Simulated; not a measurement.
**NH₃ (triplet): inputs that go wrong at distance H1–H2 along a hydrogen transfer = 0.820 Å**

1 input is run for NH₃ (triplet) as typed; the log has to tell whether the result can be used and what must change.

Computed with an electronic-structure code, Gaussian basis. Level: the settings change from run to run.

6 further runs of the same task are left out: 6 that didn't finish.

## 1. The system

The geometry derives from fragments relaxed apart (PBE0/def2-TZVP) and kept rigid, so it is no stationary point. A hydrogen atom is moved between rigid fragments.

4 atoms, charge 0, spin multiplicity 3.

Atoms are counted from 1 here; the program's logs count them from 0.

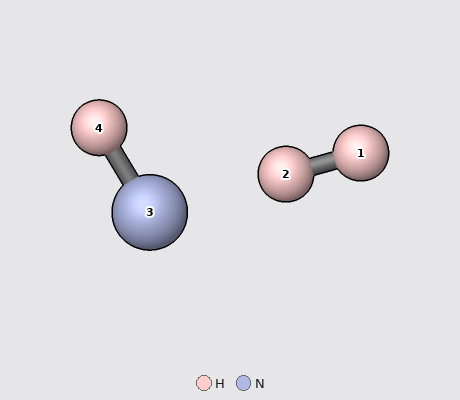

The structure; hydrogen pink, nitrogen light blue; atoms are numbered from 1 in the order of the file.

## 2. Try 1

in.yaml reads:

```yaml
crystal:
  periodic: [false, false, false]
  atoms:
    - {symbol: H, position_ang: [-2.101907, 0.059434, 0.000000]}
    - {symbol: H, position_ang: [-1.281907, 0.059434, 0.000000]}
    - {symbol: N, position_ang: [0.209093, 0.059434, 0.000000]}
    - {symbol: H, position_ang: [0.478175, -0.944792, 0.000000]}
basis:
  gaussian: {orbitals: 6-31G}
magnetization: {spin_polarized: false, initial_magnetization: 2}
correlation: {method: mp2, frozen_orbitals: {H: 20}}
accuracy: high
scf: {omitted_lower_state_checks: [cluster_reference]}
```

Run with:

```console
$ dft run in.yaml --threads 1 --pin off --events-out ev --progress --plain --max-ram 2393MiB
```

Standard output:

```text
Functional definition: HF
  name "HF"
  cite "Fock, Z. Phys. 61, 126 (1930) doi:10.1007/BF01340294"
  parent pbe
  exchange = exact_x
  correlation = 0
these checks for a lower state are left out or cut short: cluster_reference
Error: "frozen_orbitals" has no count for N
```

It took 0.06 s on 1 thread of Intel Xeon Platinum 8259CL at 2.50GHz, shared host.

Diagnosis: The run was refused. The frozen-orbital counts are incomplete or too large. Cure: leave frozen_orbitals out, or give each element a count that its core has.

## 3. Summary

| try | level | ended | cause | time |
| --- | --- | --- | --- | --- |
| 1 | MP2 on ROHF/6-31G | refused | the frozen-orbital counts are incomplete or too large | 0.06 s |

1 refused.
